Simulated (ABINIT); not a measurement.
# Calcium: vibrational entropy S against temperature, fitted and tested on a withheld row

System: Calcium, 1 Ca in the cell, space group Fm-3m. Cell as run: a = 3.777, b = 3.777, c = 3.777 Å, angles 60.0, 60.0, 60.0°, 1 atoms. From the study “Calcium (Fm-3m): phonons and their coupling to the electrons”.

Method: DFT LDA, scalar-relativistic, plane waves, PseudoDojo norm-conserving pseudopotentials (ABINIT 10.8.3). Settings shared by all rows: cutoff 30 Ha, 8×8×8 k-mesh, nonlocal form Legendre, Gaussian occupations, smearing width 0.01 Ha, 4×4×4 q-mesh, DOS mesh 15×15×15. These meshes don't fix the electron-phonon coupling of Calcium (Fm-3m): λ on the q mesh runs from 0.15 to 0.40 with the way of summing, weak coupling throughout. These are harmonic frequencies at zero temperature: anharmonic shifts and linewidths and thermal expansion are left out.

Harmonic thermodynamic functions per atom, summed over the density of states scaled to three modes an atom; melting is ignored.

Results; the value marked ? is withheld:

```csv
temperature (K),vibrational entropy S (J/mol-atom/K)
0,0.00
50,5.23
100,16.01
200,31.14
300,40.82
400,47.84
500,53.33
600,57.84
700,?
800,64.98
900,67.91
1000,70.53
```

Q: What vibrational entropy S should the row at temperature = 700 K hold? Fit a suitable law to the other rows.

**Law.** At high temperature the harmonic entropy is S = 3R [ln(T/θ₀) + 1] + b/T², with kθ₀ the geometric mean of ħω, so S − 3R ln T is a straight line in 1/T² (3R = 24.943 J/(mol K), T in K). Only rows from 300 K up are used. In symbols, S − 3R ln T = c0 + c1 (10⁴/T²), with vibrational entropy S in J/mol-atom/K.

**Fit.** Least squares on 7 rows: the means are 0.0399084 for 10⁴/T² and -101.68 for S − 3R ln T; the sums about the means are Sxx = 0.00797109 and Sxy = 0.0253786. So c1 = Sxy/Sxx = 3.1838 and c0 = -101.68 − c1 × 0.0399084 = -101.807.

```csv
temperature (K),10⁴/T²,S − 3R ln T,computed,fit,computed − fit
300,0.11111,-101.4517,40.82,40.818,0.002
400,0.0625,-101.6075,47.84,47.839,0.001
500,0.04,-101.6835,53.33,53.334,-0.004
600,0.027778,-101.7212,57.84,57.843,-0.003
800,0.015625,-101.7569,64.98,64.980,0.000
900,0.012346,-101.7649,67.91,67.907,0.003
1000,0.01,-101.7729,70.53,70.528,0.002
```

The intercept is 3R (1 − ln θ₀), so θ₀ = exp(1 − c0/3R) = 161 K, or 112 cm⁻¹.

**Prediction.** At temperature = 700 K, 10⁴/T² = 0.020408, the fit gives S − 3R ln T = -101.7420, so the law predicts 61.664 J/mol-atom/K. The computed value is 61.66 J/mol-atom/K, within one unit of its last digit of the prediction. The row lies between fitted rows, so this is an interpolation.

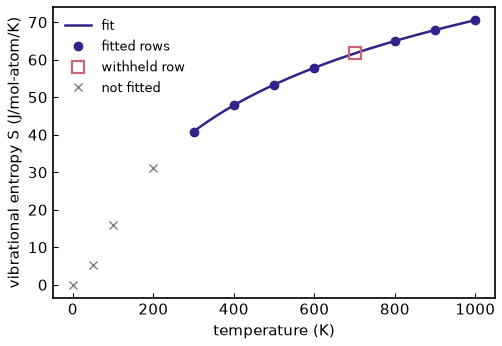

The rows, the fitted law and the withheld row.

Measured cost of this study's runs, whether or not they are used above (ABINIT, LDA, Ca, 1 atom, k-mesh 8×8×8, cutoff 30 Ha), on shared hosts:

| run | q-mesh | hardware | wall time |
| --- | --- | --- | --- |
| single point | – | 4 MPI ranks of Arm Neoverse V1 | 6.8 s |
| phonons by linear response | 4×4×4 | 4 MPI ranks of Arm Neoverse V1 | 16 min |
| phonon density of states | 4×4×4 | 1 thread of Arm Neoverse V1 | 0.57 s |

Each time is that of one step. Some steps read the files of earlier runs, which need not all be listed here.

[Host names and launcher messages were left out of these logs when they were recorded.]

[Logs are printed without paths, hosts, clocks, repeated set-up lines and the standing remarks that a program may print on its own settings, such as how far it seeks lower states.]

[Hosts, paths, dates, database ids (printed as entryN), source tags and the programs' standing remarks are cut or masked in the printed files.]
